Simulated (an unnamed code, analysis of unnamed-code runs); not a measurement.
# The vacancy V_O in YPO4 (I4_1/amd) at charge +1, part 2 of 2

How does the lattice of YPO4 (I4_1/amd) respond to V_O at charge +1, and which states lie at the filling edge? The model is a cell of 96 host atoms with 1 O taken out.

unnamed code; plane-wave PAW DFT, LDA; relaxation and single points of a defect supercell at fixed charge in a uniform background.

So far: Starting point; Relaxation, LDA.

## 3. Single point

Level of this step: plane-wave PAW DFT, LDA; single point of a charged defect supercell on the structure relaxed with LDA (unnamed code).

This run also reports how far each state near the gap is spread, and the spin density at the nuclei.

qp1_M1.point/input.yaml

```yaml
crystal:
  checkpoint: "../qp1_M1.relax_smeared.run"
  host: checkpoint
total_charge: 1
basis:
  ecutwfc: 420
  xc_grid: 2
hamiltonian:
  xc: lda
kpoints:
  mp_grid: { grid: [1, 1, 1] }
magnetization:
  spin_polarized: true
  initial_magnetization: 1
  spin_locking: { lock_magnetization: hard }
scf:
  occupations: { method: fermi_dirac, width: 0.01 }
  max_iter: 100
output:
  forces: true
  eigenvalues: true
  charged_corrections:
    epsilon: [3.21, 3.21, 3.63]
    static_epsilon: [8.66, 8.66, 9.87]
    defect_position: [0.54446, 0.382574, 0.338114]
  eigenstates: { localisation: true }
  populations: true
  efg: {}
  band_densities: [{ bands: [v1, v1] }, { bands: [c1, c1] }]
  write_density: true
  write_potential: true
  volumetric_format: npy
  elf: true
checkpoint:
  write: "../qp1_M1.point.run"
  compress: false
  write_wavefunctions: false
  write_every: 100000
```

Launch:

```
$ dft run input.yaml --threads 4 --pin off --max-ram 7536MiB --backend cpu --events-out ev --progress --plain --runs-dir out
```

Numbers of over 12 decimals in the logs are rounded to 6 here.

Output:

```text
[...]
Warning: at least one further symmetry operation maps every atom of the structure, as the run holds it, onto an atom to within 2.33e-5 (fractional), and is not used: no operation is sought that the atoms, as the run holds them, miss by more than 2.00e-5, [...]
crystal.checkpoint: the structure is that of <dir>, a `relax` run, at its step 6: its result, under lda at a charge of 1 e; 95 atoms read, 0 with a starting moment; no density is read with it (checkpoint.read); crystal.structure_sha256 for this input is
Y: output.efg is read without spin–orbit coupling, which moves field gradients at and beside such atoms by some per cent and up to a factor of two; PAW files take it under magnetization.noncollinear and magnetization.spin_orbit
[...]
Crystal: 95 atoms, lattice volume = 1106.502 Å³
Basis set: ecut = 420 eV, 21583 PW (Γ), exchange–correlation on 160×160×160 points (8 copies of the dense FFT grid, shifted against one another)
Bands: 412, of which v1, the nominal top of the filled ones, is band 317 counted from 1 (316 counted from 0)
Symmetry: 1 space group operations
[...]
k-points: 1
[...]
Starting moments: Σ|m| = 1 μB on 95 of 95 sites
[...]
SCF iter   1: F=—  HF=-106714.805308 eV  |F-HF|=—  |Δ(HF+E_count)|=         —  Δρ=4.52e-2 (↑4.44e-2 ↓4.52e-2)  dr2=1.25e2  dr2_m=1.55e-1  M=1.000 μB ∫|m|=1.055 μB  β_m=0.30  ethr=3.10e-3  ⟨swp⟩=7.0  Hψ=3418  notcnv=0  defer=22
[...]
SCF iter  11: F=-106672.793796 eV  HF=-106672.793796 eV  |F-HF|=4.57e-8  |Δ(HF+E_count)|=   2.85e-8  Δρ=1.54e-6 (↑1.52e-6 ↓1.54e-6)  dr2=8.76e-8  dr2_m=1.03e-10  M=1.000 μB ∫|m|=1.032 μB  ethr=1.58e-11  ⟨swp⟩=27.5  Hψ=10120  notcnv=0
SCF 1 converged in 11 iterations: F = -106672.793796 eV  dr2 = 8.76e-8
[...]
SCF converged after 11 iterations
[...]
Magnetization: 1.0000 μB (317.0000 up, 316.0000 down)
Absolute magnetization: 1.0363 μB (∫|ρ↑−ρ↓|, with the PAW one-centre terms)
[...]
Per-site moments (μB) at R_I (Å): [(0.000135465, 0.932897), (0.00443718, 0.914488), (1.8285026875147112e-5, 0.633756), [... 92 left out ...]
Free energy (F): -106672.793796 eV
[...]
Internal energy: -106672.793796 eV  (E = F + TS)
E sigma→0 (E₀):  -106672.793796 eV
Fermi energy:    8.095681 (↑ 9.873765, ↓ 7.677916) eV
[...]
--- Forces (eV/Å), atoms counted from 1 ---
  atom   1  Y     -0.00056880    -0.00027703     0.00008383
  atom   2  Y     -0.00199682     0.00018370     0.00177821
  [... 6 atoms left out ...]
  atom   9  O      0.00208928    -0.00002850     0.00167035
  [... 41 atoms left out ...]
  atom  51  P     -0.00281381     0.00031378     0.00303414
  [... 1 atom left out ...]
  atom  53  O      0.00016330    -0.00193157    -0.00047334
  atom  54  O     -0.00149867    -0.00016518    -0.00302391
  [... 2 atoms left out ...]
  atom  57  O      0.00098789    -0.00054032    -0.00128033
  atom  58  O      0.00094457     0.00043887    -0.00147769
  [... 17 atoms left out ...]
  atom  76  O      0.00083339     0.00043181    -0.00095989
  [... 7 atoms left out ...]
  atom  84  Y     -0.00043899    -0.00007355    -0.00089904
  [... 6 atoms left out ...]
  atom  91  O      0.00060847    -0.00047645    -0.00114921
  [... 4 atoms left out ...]
  max |Σ_I F_I| component: 1.25e-4 eV/Å
--- PAW observables at the nuclei: V_zz in 10²¹ V/m², potentials from the cell's mean, atoms counted from 1 ---
  [... 2 lines on atoms farther from the defect left out ...]
  atom   2  Y  V_zz =    +6.929932   η = 0.1725   by run symmetry: allowed
            electrostatic potential = -5714.975427 V   contact ρ = 441923.968872 e/Å³   contact ρ_s (e/Å³): all electrons -0.033298, valence -0.030643
  [... 12 lines on atoms farther from the defect left out ...]
  atom   9  O  V_zz =    +8.867712   η = 0.2728   by run symmetry: allowed
[...]
atom  51  P  V_zz =    +0.943129   η = 0.7721   by run symmetry: allowed
[...]
atom  53  O  V_zz =    +8.277420   η = 0.2636   by run symmetry: allowed
[...]
atom  54  O  V_zz =    +8.288775   η = 0.5825   by run symmetry: allowed
[...]
atom  57  O  V_zz =    +8.296235   η = 0.2954   by run symmetry: allowed
[...]
atom  58  O  V_zz =    +8.296107   η = 0.2953   by run symmetry: allowed
[...]
atom  76  O  V_zz =    +8.001627   η = 0.0436   by run symmetry: allowed
[...]
atom  84  Y  V_zz =   +12.080913   η = 0.3653   by run symmetry: allowed
[...]
atom  91  O  V_zz =    +8.001698   η = 0.0436   by run symmetry: allowed
[...]
F Makov-Payne    = n/a  (the rows are of the electrons' constant alone; dft place-levels tells what screens the charge)
[...]
--- Band table (eV) ---
[...]
--- Löwdin populations: 95 sites ---
  site symbol       q [e]    m [muB]
     0      Y      9.8486     0.0005
     1      Y      9.8748     0.0438
  [... 6 atoms left out ...]
     8      O      6.7139     0.0011
  [... 41 atoms left out ...]
    50      P      3.2684     0.4464
  [... 1 atom left out ...]
    52      O      6.7165     0.0048
    53      O      6.6598     0.1130
  [... 2 atoms left out ...]
    56      O      6.6634     0.1046
    57      O      6.6633     0.1046
  [... 17 atoms left out ...]
    75      O      6.7098     0.0052
  [... 7 atoms left out ...]
    83      Y      9.8457     0.0499
  [... 6 atoms left out ...]
    90      O      6.7098     0.0052
  [... 4 atoms left out ...]
  spilling = 0.011071 (of n_electrons = 633.000000)
--- Band densities, each state counted as filled ---
  window                                       electrons  max residual (eV)  cut levels
  bands: [v1, v1]                    1.000000 + 1.000000             8.9e-5           0
  bands: [c1, c1]                    1.000000 + 1.000000             4.3e-4           0
```

Wall time 79 s (4 threads of Intel Xeon Platinum 8259CL at 2.50GHz (Skylake/Cascade Lake), shared host); peak memory 2.7 GiB; 4.8 min of CPU time.

States next to the filling edge at the first k-point, on the run's own zero (eigenstates.tsv). The participation number counts the atoms that a state is spread over, of 95; bands count from 0.

```csv
spin,band,energy (eV),occupation,participation,largest share on,share
down,310,6.580,1.00,38.9,O32,0.06
down,311,6.595,1.00,43.5,O22,0.04
down,312,6.619,1.00,33.1,O48,0.04
down,313,6.671,1.00,35.2,O5,0.05
down,314,6.707,1.00,35.7,O43,0.04
down,315,6.768,1.00,55.1,O29,0.03
down,316,8.588,0.00,4.2,P51,0.44
down,317,12.425,0.00,7.5,Y84,0.24
down,318,12.742,0.00,6.3,Y84,0.38
down,319,12.818,0.00,13.2,Y2,0.22
down,320,12.898,0.00,17.4,Y37,0.12
up,311,6.589,1.00,47.6,O22,0.04
up,312,6.617,1.00,33.0,O48,0.04
up,313,6.669,1.00,35.3,O5,0.05
up,314,6.707,1.00,35.7,O43,0.04
up,315,6.766,1.00,54.7,O29,0.03
up,316,7.604,1.00,4.4,P51,0.42
up,317,12.144,0.00,7.1,Y84,0.25
up,318,12.679,0.00,7.3,Y84,0.34
up,319,12.808,0.00,16.7,Y2,0.19
up,320,12.879,0.00,18.2,Y37,0.12
up,321,12.916,0.00,16.9,Y49,0.19
```

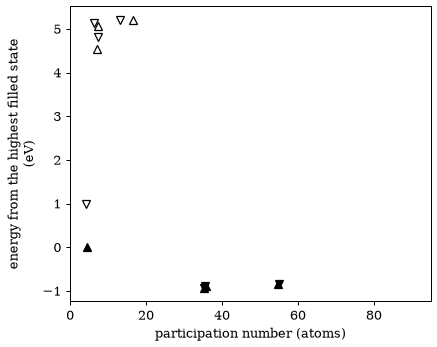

States next to the filling edge at the first k-point: energy against spread. Filled marks are occupied, open marks empty; triangles up and down are the spins.

Under LDA at the zone centre alone, the highest filled state is spin up, spread over 4 of 95 atoms, and the lowest empty one, 0.98 eV above it, is spin down, spread over 4 of 95 atoms.

Löwdin populations of the atoms near the centre, and their excess over far atoms of the same element, which can also hold differences between inequivalent host sites (the log counts sites from 0):

```csv
atom,distance from the centre (Å),electrons,excess
P51,1.60,3.268,0.425
O54,2.34,6.660,-0.047
Y84,2.39,9.846,-0.001
Y2,2.45,9.875,0.028
O57,2.59,6.663,-0.043
O58,2.59,6.663,-0.043
O9,2.67,6.714,0.008
O91,2.83,6.710,0.003
```

The largest moments in the atoms' spheres: O54 0.09, O57 0.08, O58 0.08, P51 0.08, Y49 0.00, O76 0.00 μB.

Contact couplings A = (2/3) μ0 ge μB gN μN ρs / (2S h), for each element's most abundant magnetic isotope:

```csv
atom,isotope,distance from the centre (Å),contact spin density (e/Å³),A (MHz)
P51,31P,1.60,5.17,1386.6
O54,17O,2.34,0.437,-39.2
O57,17O,2.59,0.365,-32.8
O58,17O,2.59,0.365,-32.8
Y49,89Y,4.66,0.266,-8.7
Y84,89Y,2.39,0.164,-5.3
P86,31P,5.72,0.0192,5.2
P16,31P,4.11,0.0143,3.8
O90,17O,4.44,0.0313,-2.8
Y73,89Y,4.16,0.0859,-2.8
```

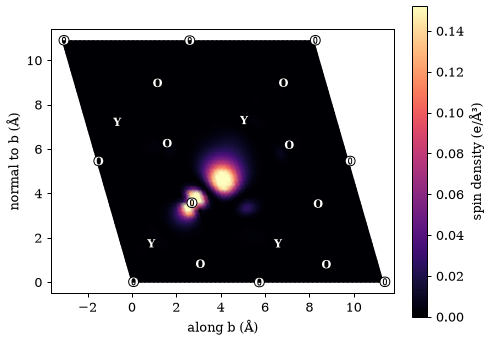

Spin density in the bc plane at fractional x = 0.544, through the centre, with atoms of Y and O within 0.45 Å of it.

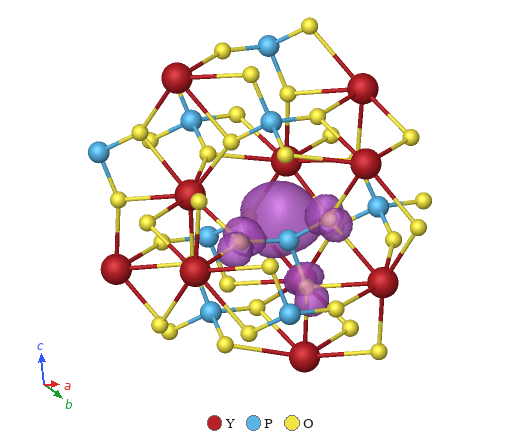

Surface of spin density = 0.024 e/Å³, which holds about 70 % of the integral of its size. Atoms within 5.5 Å of the centre are drawn.

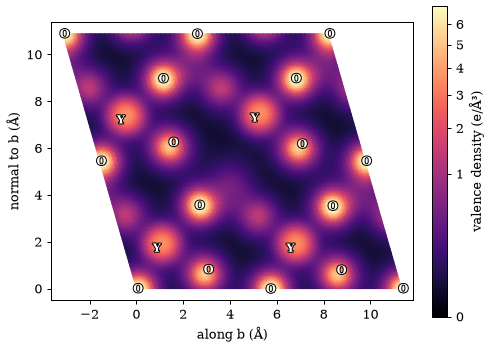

Valence density in the bc plane at fractional x = 0.544, through the centre, with atoms of Y and O within 0.45 Å of it. It is the smooth field of the valence electrons, not physical close to the nuclei. The colour scale is stretched toward low values.

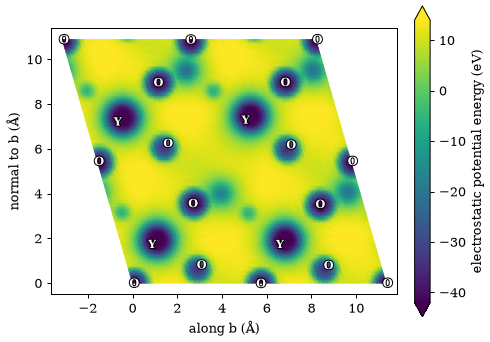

Electrostatic potential energy in the bc plane at fractional x = 0.544, through the centre, with atoms of Y and O within 0.45 Å of it. With pseudopotentials it is smooth inside the atoms' cores, unlike the true potential.

From the caveats of place-levels on the LDA run of this state at the zone centre alone, each cut to its opening words:

- charge +1 (1 μB): its only k-point is the zone centre, where a defect's energies can be off by tenths of an eV or more
- charge +1 (1 μB): its displacements don't fall off away from the defect: farther atoms stand 0.017 Å off the host's places
- charge +1 (1 μB): flagged: stability check not made

## 4. Results

| Quantity | Value |
| --- | --- |
| charge | +1 |
| total moment | 1.00 μB, locked in the input |
| energy gained in the first finished relaxation of this state as set up | 1.41 eV, from the randomly displaced start |
| largest displacement from the ideal sites | 0.12 Å |
| atoms nearest to the centre | P 1.60, O 2.34, Y 2.39, Y 2.45, O 2.59, O 2.59 Å |
| correction by place-levels, image charge and alignment (LDA) | 0.11 eV |
| highest filled state at the first k-point | spin up, spread over 4 of 95 atoms |
| lowest empty state at the first k-point | 0.98 eV above it, spin down, spread over 4 of 95 atoms |
| largest contact hyperfine coupling | 1387 MHz (31P, P51) |

What this shows: At charge +1 the cell relaxes by 1.41 eV from its start (a figure that depends in part on that start) in its first finished relaxation; after the last one (LDA) atoms stand up to 0.12 Å from the ideal sites; at the first k-point the highest filled state is spread over 4 of 95 atoms and the lowest empty one lies 0.98 eV above it. place-levels (LDA) holds charge +1 at 1 μB, and puts (+1/0) at 1.27 eV above the valence top, with a gap of 6.00 eV. The energy fell by 1.411 eV from the randomly displaced start; against the sites as typed, Y84 ends farthest off, by 0.12 Å, once the mean shift is taken out. Against a neutral run at the same places, place-levels reads the difference in charge as narrow (0.89 Å where it is widest against the cell, wide from 1.67 Å); the carrier so read can be that of either run. Limits: sampling at the zone centre alone can move energies of charged and open-shell states by tenths of an eV or more in cells of this size; LDA makes the gap too small and tends to spread out bound carriers.

[Logs are printed without paths, hosts, clocks, repeated set-up lines and the standing remarks that a program may print on its own settings, such as how far it seeks lower states.]

[Hosts, paths, dates, database ids (printed as entryN), source tags and the programs' standing remarks are cut or masked in the printed files.]

[A defect's name tells the site on which it was built; relaxed atoms can leave that site.]

[For some hosts the program warned that the k-mesh of the response run may be too coarse for force constants and the static dielectric constant; such warnings are not shown here.]
